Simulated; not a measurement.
# Geometry relaxation, with input and output: C$_{2}$H$_{7}$B

The run: geometry relaxation of C$_{2}$H$_{7}$B. Method and program: RKS PBE-D4/def2-TZVP.

The geometry: GFN2-xTB start. Figures and captions count atoms from 1; the log counts them from 0 in places.

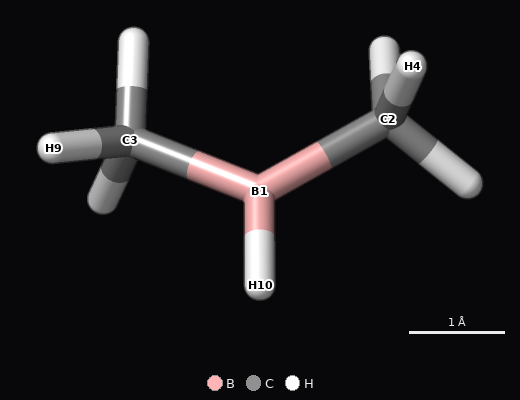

Fig. 1: The input geometry (stick view, seen at a tilt; atoms are numbered from 1 in the order of the input).

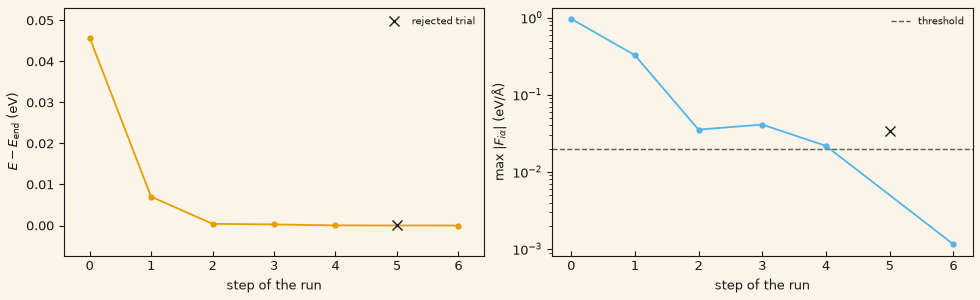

Fig. 2: Progress of the relaxation, step by step (the first geometry is step 0 here and step 1 in the log).

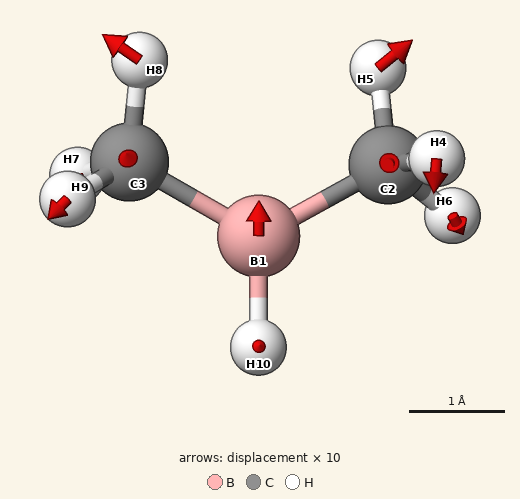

Fig. 3: The starting structure with the displacements as red arrows, magnified 10 times (ball-and-stick view, seen on its broad side). The two geometries are laid on each other by the best rigid fit. After 6 geometry steps the energy has fallen by 0.046 eV. Largest force component: 0.97 eV/Å at the start, 0.0012 eV/Å at the end. The line search rejected the trial step at point 5 (counted from 0) and went back. The atom that moves furthest after the best rigid fit is H8 (0.049 Å). By element the largest moves are H 0.049 Å, B 0.039 Å, C 0.024 Å. Among the contacts that change: B1–H10 1.174 → 1.211 Å, C2–H4 1.091 → 1.110 Å, C2–H5 1.087 → 1.100 Å, B1–C2 1.571 → 1.562 Å. Among the angles that change: B1–C2–H4 108.1° → 105.5°, B1–C3–H7 108.4° → 105.7°, C2–B1–C3 121.4° → 123.7°. (Atoms are counted from 1 in the order of the input.)

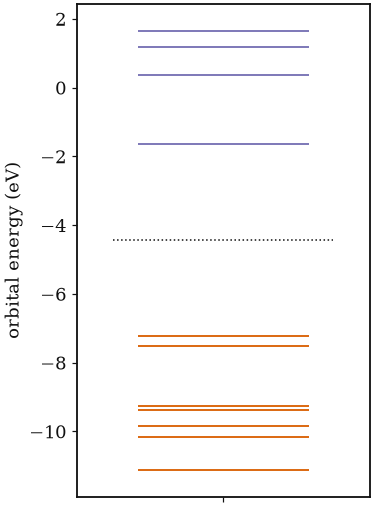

Fig. 4: Orbital energies near the frontier; the dotted line parts filled from empty levels, and levels within 0.02 eV of each other stand side by side. Highest filled −7.24 eV, lowest empty −1.64 eV, 5.60 eV apart.

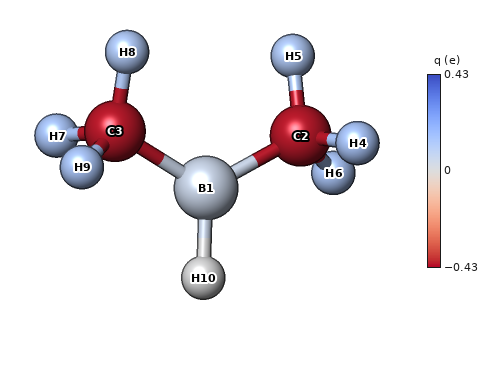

Fig. 5: Mulliken charges, as the colour of each atom (ball-and-stick view, seen at a tilt; atoms are numbered from 1 in the order of the input). By element: B +0.05, C −0.41 and H 0.00 to +0.14 e.

These pictures come from the run below.

**The input**
```yaml
crystal:
  periodic: [false, false, false]
  atoms:
    - {symbol: B, position_ang: [-0.306380, -0.523210, -0.020370]}
    - {symbol: C, position_ang: [1.263900, -0.555560, 0.020640]}
    - {symbol: C, position_ang: [-1.098750, 0.833630, -0.013960]}
    - {symbol: H, position_ang: [1.571700, -0.786450, 1.041970]}
    - {symbol: H, position_ang: [1.738070, 0.386400, -0.244630]}
    - {symbol: H, position_ang: [1.690150, -1.340550, -0.600770]}
    - {symbol: H, position_ang: [-1.474930, 1.016690, -1.021850]}
    - {symbol: H, position_ang: [-0.503240, 1.699810, 0.264060]}
    - {symbol: H, position_ang: [-1.978110, 0.803680, 0.626800]}
    - {symbol: H, position_ang: [-0.902410, -1.534430, -0.051890]}
basis:
  gaussian: {orbitals: def2-TZVP}
hamiltonian: {xc: pbe, dispersion: d4}
scf: {lower_state_search: "off"}
output: {orbitals: {seedname: orbitals}}
relax: {f_tol: 0.02, max_steps: 100}
```

Launched with:
```bash
dft run in.yaml --threads 2 --pin off --events-out ev --progress --plain --max-ram 4352MiB
```

**What the program printed**
```
Functional definition: PBE
  name "PBE"
  cite "Perdew, Burke & Ernzerhof, Phys. Rev. Lett. 77, 3865 (1996) doi:10.1103/PhysRevLett.77.3865"
  parent pbe
  parameter kappa = 0.804
  parameter beta = 0.06672455060314922
  exchange = pbe_x(kappa = kappa, mu = beta*pi^2/3)
  correlation = pbe_c(beta = beta)
these checks for a lower state are left out or cut short: stability, starts, cluster_reference, orbital_swaps, neighbouring_geometries, increment
837 factors; their error is unknown
mean field evaluation 1: about -2846.2814 eV, gradient 8.0e1 eV
mean field evaluation 2: about -2828.8834 eV, gradient 1.1e2 eV
mean field evaluation 4: about -2860.8815 eV, gradient 4.7e0 eV
mean field evaluation 8: about -2860.9436 eV, gradient 3.6e-2 eV
mean field evaluation 16: about -2860.9174 eV, gradient 1.8e-4 eV
mean field -2860.91741867 eV, -105.1367759368 hartree, gradient 1.5e-6 eV, S^2 0.000000; 0 other end points of the search recorded, 0 dependent functions left out
the calculation of the forces begins
reference -2860.91745916 eV, -105.1367774246 hartree; 12, 12 occupied and 123, 123 virtual orbitals, 837 factors
relax step   1: F+E_penalty+E_count = -2861.03936559 eV  Δ(F+E_penalty+E_count) = +0.000e0 eV  max|allowed force component| = 9.660e-1 eV/Å  Δτ_max = 0.0000 Å  (17 SCF iters, accepted)
these checks for a lower state are left out or cut short: stability, starts, cluster_reference, orbital_swaps, neighbouring_geometries, increment
837 factors; their error is unknown
mean field -2860.95648366 eV, -105.1382115486 hartree, gradient 1.1e-6 eV, S^2 0.000000; 0 other end points of the search recorded, 0 dependent functions left out
the calculation of the forces begins
reference -2860.95652440 eV, -105.1382130456 hartree; 12, 12 occupied and 123, 123 virtual orbitals, 837 factors
relax step   2: F+E_penalty+E_count = -2861.07815533 eV  Δ(F+E_penalty+E_count) = -3.879e-2 eV  max|allowed force component| = 3.259e-1 eV/Å  Δτ_max = 0.0247 Å  (20 SCF iters, accepted)
these checks for a lower state are left out or cut short: stability, starts, cluster_reference, orbital_swaps, neighbouring_geometries, increment
837 factors; their error is unknown
mean field evaluation 32: about -2860.9631 eV, gradient 4.8e-3 eV
mean field -2860.96312179 eV, -105.1384554954 hartree, gradient 1.1e-6 eV, S^2 0.000000; 0 other end points of the search recorded, 0 dependent functions left out
the calculation of the forces begins
reference -2860.96316264 eV, -105.1384569965 hartree; 12, 12 occupied and 123, 123 virtual orbitals, 837 factors
relax step   3: F+E_penalty+E_count = -2861.08477043 eV  Δ(F+E_penalty+E_count) = -6.615e-3 eV  max|allowed force component| = 3.532e-2 eV/Å  Δτ_max = 0.0244 Å  (20 SCF iters, accepted)
these checks for a lower state are left out or cut short: stability, starts, cluster_reference, orbital_swaps, neighbouring_geometries, increment
837 factors; their error is unknown
mean field -2860.96312177 eV, -105.1384554945 hartree, gradient 1.1e-6 eV, S^2 0.000000; 0 other end points of the search recorded, 0 dependent functions left out
the calculation of the forces begins
reference -2860.96316258 eV, -105.1384569944 hartree; 12, 12 occupied and 123, 123 virtual orbitals, 837 factors
relax step   4: F+E_penalty+E_count = -2861.08491668 eV  Δ(F+E_penalty+E_count) = -1.462e-4 eV  max|allowed force component| = 4.106e-2 eV/Å  Δτ_max = 0.0202 Å  (20 SCF iters, accepted)
these checks for a lower state are left out or cut short: stability, starts, cluster_reference, orbital_swaps, neighbouring_geometries, increment
837 factors; their error is unknown
mean field -2860.96349163 eV, -105.1384690868 hartree, gradient 1.2e-6 eV, S^2 0.000000; 0 other end points of the search recorded, 0 dependent functions left out
the calculation of the forces begins
reference -2860.96353246 eV, -105.1384705874 hartree; 12, 12 occupied and 123, 123 virtual orbitals, 837 factors
relax step   5: F+E_penalty+E_count = -2861.08515628 eV  Δ(F+E_penalty+E_count) = -2.396e-4 eV  max|allowed force component| = 2.173e-2 eV/Å  Δτ_max = 0.0111 Å  (20 SCF iters, accepted)
these checks for a lower state are left out or cut short: stability, starts, cluster_reference, orbital_swaps, neighbouring_geometries, increment
837 factors; their error is unknown
mean field -2860.96345834 eV, -105.1384678632 hartree, gradient 1.1e-6 eV, S^2 0.000000; 0 other end points of the search recorded, 0 dependent functions left out
the calculation of the forces begins
reference -2860.96349916 eV, -105.1384693636 hartree; 12, 12 occupied and 123, 123 virtual orbitals, 837 factors
relax step   6: F+E_penalty+E_count = -2861.08513391 eV  Δ(F+E_penalty+E_count) = +2.237e-5 eV  max|allowed force component| = 3.362e-2 eV/Å  Δτ_max = 0.0034 Å  (21 SCF iters, rejected (line search))
these checks for a lower state are left out or cut short: stability, starts, cluster_reference, orbital_swaps, neighbouring_geometries, increment
837 factors; their error is unknown
mean field -2860.96351298 eV, -105.1384698713 hartree, gradient 1.1e-6 eV, S^2 0.000000; 0 other end points of the search recorded, 0 dependent functions left out
the calculation of the forces begins
reference -2860.96355381 eV, -105.1384713717 hartree; 12, 12 occupied and 123, 123 virtual orbitals, 837 factors
relax step   7: F+E_penalty+E_count = -2861.08518098 eV  Δ(F+E_penalty+E_count) = -2.470e-5 eV  max|allowed force component| = 1.151e-3 eV/Å  Δτ_max = 0.0016 Å  (21 SCF iters, accepted)
Total energy: -2861.08522181 eV, -105.1429425882 hartree
Atom 0 at    -0.287171    -0.490185    -0.015133 Å, force     0.000186    -0.000442     0.000283 eV/Å
Atom 1 at     1.273088    -0.552682    -0.001273 Å, force     0.000344     0.000872    -0.000587 eV/Å
Atom 2 at    -1.100686     0.842742     0.006376 Å, force    -0.000490     0.000824    -0.000741 eV/Å
Atom 3 at     1.549880    -0.817431     1.040397 Å, force    -0.000528    -0.000849    -0.000274 eV/Å
Atom 4 at     1.784092     0.393560    -0.232002 Å, force    -0.000069    -0.000531     0.000314 eV/Å
Atom 5 at     1.692370    -1.364040    -0.615354 Å, force    -0.000473     0.000557    -0.000152 eV/Å
Atom 6 at    -1.478154     0.981900    -1.027692 Å, force     0.000696     0.000128     0.000664 eV/Å
Atom 7 at    -0.523234     1.744174     0.258423 Å, force    -0.000501    -0.000450    -0.000069 eV/Å
Atom 8 at    -2.008443     0.795219     0.627397 Å, force     0.000295    -0.000374    -0.000590 eV/Å
Atom 9 at    -0.901743    -1.533247    -0.041138 Å, force     0.000541     0.000264     0.001151 eV/Å
Dipole moment:     0.048362     0.083327     0.003477 e Å
Checks for a lower state left out: stability, starts, cluster_reference, orbital_swaps, neighbouring_geometries, increment
```

**Trajectory as extended XYZ (Å, eV, eV/Å), 7 frames, from step=1 to step=7**
```
10
Properties=species:S:1:pos:R:3:forces:R:3 step=1 energy=-2861.03937
B    -0.3064   -0.5232   -0.0204    0.5642   0.9660   0.0405
C     1.2639   -0.5556    0.0206   -0.5460   0.0368  -0.3238
C    -1.0987    0.8336   -0.0140    0.3253  -0.4572   0.2751
H     1.5717   -0.7864    1.0420    0.1059  -0.1515   0.4809
H     1.7381    0.3864   -0.2446    0.1444   0.4108  -0.0465
H     1.6902   -1.3405   -0.6008    0.1630  -0.3896  -0.1709
H    -1.4749    1.0167   -1.0218   -0.2035   0.0294  -0.4680
H    -0.5032    1.6998    0.2641    0.2854   0.3265   0.0578
H    -1.9781    0.8037    0.6268   -0.4187  -0.0568   0.1776
H    -0.9024   -1.5344   -0.0519   -0.4200  -0.7144  -0.0226
10
Properties=species:S:1:pos:R:3:forces:R:3 step=2 energy=-2861.07816
B    -0.2946   -0.5032   -0.0186    0.1924   0.3259   0.0039
C     1.2718   -0.5567    0.0124   -0.2259   0.0575  -0.1727
C    -1.1028    0.8402   -0.0063    0.1693  -0.1700   0.1586
H     1.5682   -0.8027    1.0455    0.0221  -0.0528   0.1694
H     1.7607    0.3919   -0.2403    0.0661   0.1000   0.0012
H     1.6929   -1.3600   -0.6057    0.0385  -0.0986  -0.0322
H    -1.4864    1.0051   -1.0265   -0.0609  -0.0044  -0.1627
H    -0.5103    1.7233    0.2609    0.0536   0.1061   0.0039
H    -1.9968    0.7965    0.6296   -0.1081  -0.0152   0.0343
H    -0.9026   -1.5343   -0.0510   -0.1473  -0.2485  -0.0036
10
Properties=species:S:1:pos:R:3:forces:R:3 step=3 energy=-2861.08477
B    -0.2881   -0.4923   -0.0202    0.0102   0.0161   0.0247
C     1.2734   -0.5531    0.0047   -0.0105   0.0137  -0.0353
C    -1.0999    0.8432    0.0004    0.0131  -0.0066   0.0211
H     1.5544   -0.8181    1.0449   -0.0149  -0.0025  -0.0037
H     1.7808    0.3960   -0.2272   -0.0068  -0.0338   0.0065
H     1.6919   -1.3630   -0.6127    0.0097   0.0124   0.0093
H    -1.4931    0.9869   -1.0266    0.0035  -0.0073   0.0008
H    -0.5167    1.7429    0.2495   -0.0238  -0.0226  -0.0075
H    -1.9988    0.7931    0.6353    0.0081   0.0120  -0.0104
H    -0.9039   -1.5356   -0.0481    0.0115   0.0186  -0.0054
10
Properties=species:S:1:pos:R:3:forces:R:3 step=4 energy=-2861.08492
B    -0.2888   -0.4935   -0.0156   -0.0282  -0.0411  -0.0046
C     1.2699   -0.5522   -0.0042    0.0336   0.0036   0.0159
C    -1.0987    0.8400    0.0082   -0.0175   0.0308  -0.0106
H     1.5458   -0.8118    1.0390   -0.0001   0.0050   0.0083
H     1.7745    0.3972   -0.2354    0.0161   0.0007  -0.0045
H     1.6976   -1.3630   -0.6124   -0.0097  -0.0031  -0.0155
H    -1.4730    0.9841   -1.0263    0.0093  -0.0024  -0.0065
H    -0.5150    1.7368    0.2618   -0.0076   0.0134   0.0043
H    -2.0093    0.7993    0.6250    0.0042  -0.0092   0.0128
H    -0.9029   -1.5369   -0.0401    0.0001   0.0023   0.0003
10
Properties=species:S:1:pos:R:3:forces:R:3 step=5 energy=-2861.08516
B    -0.2872   -0.4905   -0.0145   -0.0029  -0.0046  -0.0217
C     1.2731   -0.5529   -0.0013    0.0036   0.0032   0.0069
C    -1.1007    0.8426    0.0061   -0.0020   0.0051   0.0085
H     1.5497   -0.8165    1.0409    0.0007  -0.0006  -0.0033
H     1.7838    0.3935   -0.2325   -0.0020  -0.0035   0.0011
H     1.6932   -1.3646   -0.6146   -0.0050   0.0028   0.0022
H    -1.4793    0.9827   -1.0275    0.0038  -0.0044   0.0032
H    -0.5227    1.7439    0.2581   -0.0030  -0.0024  -0.0006
H    -2.0080    0.7954    0.6282    0.0040   0.0003  -0.0034
H    -0.9019   -1.5336   -0.0427    0.0029   0.0042   0.0072
10
Properties=species:S:1:pos:R:3:forces:R:3 step=6 energy=-2861.08513 accepted=F
B    -0.2871   -0.4903   -0.0161   -0.0029   0.0094   0.0336
C     1.2730   -0.5524   -0.0004    0.0029  -0.0045  -0.0133
C    -1.1004    0.8427    0.0070   -0.0010  -0.0021  -0.0118
H     1.5512   -0.8184    1.0405   -0.0053  -0.0005  -0.0022
H     1.7837    0.3939   -0.2313    0.0011   0.0000   0.0012
H     1.6906   -1.3632   -0.6162    0.0074  -0.0002   0.0003
H    -1.4770    0.9802   -1.0276   -0.0045   0.0057  -0.0028
H    -0.5235    1.7448    0.2579    0.0022  -0.0034   0.0011
H    -2.0087    0.7960    0.6272    0.0006  -0.0038  -0.0005
H    -0.9017   -1.5334   -0.0411   -0.0005  -0.0006  -0.0057
10
Properties=species:S:1:pos:R:3:forces:R:3 step=7 energy=-2861.08518
B    -0.2872   -0.4902   -0.0151    0.0002  -0.0004   0.0003
C     1.2731   -0.5527   -0.0013    0.0003   0.0009  -0.0006
C    -1.1007    0.8427    0.0064   -0.0005   0.0008  -0.0007
H     1.5499   -0.8174    1.0404   -0.0005  -0.0008  -0.0003
H     1.7841    0.3936   -0.2320   -0.0001  -0.0005   0.0003
H     1.6924   -1.3640   -0.6154   -0.0005   0.0006  -0.0002
H    -1.4782    0.9819   -1.0277    0.0007   0.0001   0.0007
H    -0.5232    1.7442    0.2584   -0.0005  -0.0004  -0.0001
H    -2.0084    0.7952    0.6274    0.0003  -0.0004  -0.0006
H    -0.9017   -1.5332   -0.0411    0.0005   0.0003   0.0012
```

**Results in brief**

- outcome: converged
- total energy: −2861.0852 eV
- mean-field energy: −2860.9636 eV
- dispersion energy: −0.1217 eV
- HOMO: −7.24 eV
- LUMO: −1.64 eV
- largest force (length of the vector) at the end: 0.001 eV/Å
- dipole moment: 0.46 D
- hardware: 2 threads of Arm Neoverse V1, 23 GiB of memory available, shared host
- wall time: 8 s (CPU time 14 s)
- peak memory: 0.12 GiB
